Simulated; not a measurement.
# Infrared lines of CdS

Greenockite (CdS, space group P6₃mc, No. 186), a = 4.197 Å and c = 6.829 Å. The modes were computed with PBE by linear response (a plane-wave cutoff of 420 eV and 9 × 9 × 4 k-points), at the computed lattice constants. Each line is drawn with a width of 8 cm⁻¹, chosen for the plot; the lines are those of transverse modes, and the longitudinal ones of polar modes lie higher.

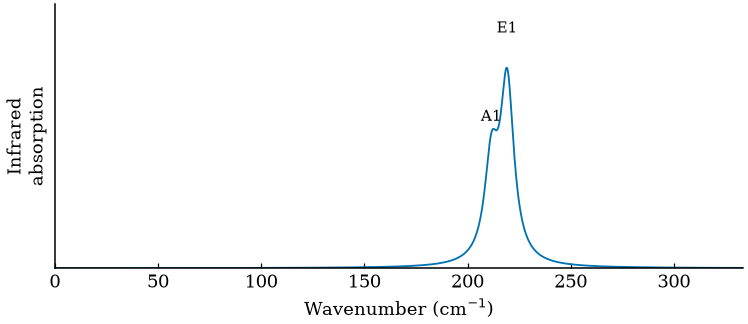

Of the 12 modes at the zone centre three are acoustic. The other 9 lie at six frequencies. In the infrared spectrum the E1 mode at 219.2 cm⁻¹ is the strongest.

| frequency (cm⁻¹) | modes | infrared (strongest = 100) |
| --- | --- | --- |
| 43.4 | 2 | 0 |
| 128.8 | 1 | 0 |
| 211.6 | 1 | 54 |
| 219.2 | 2 | 100 |
| 231.4 | 2 | 0 |
| 280.1 | 1 | 0 |

The run (DFPT phonons, PBE, CdS, 4 atoms, k-mesh 9×9×4, cutoff 420 eV) took 1.7 min on 4 threads of Arm Neoverse V1, shared host.
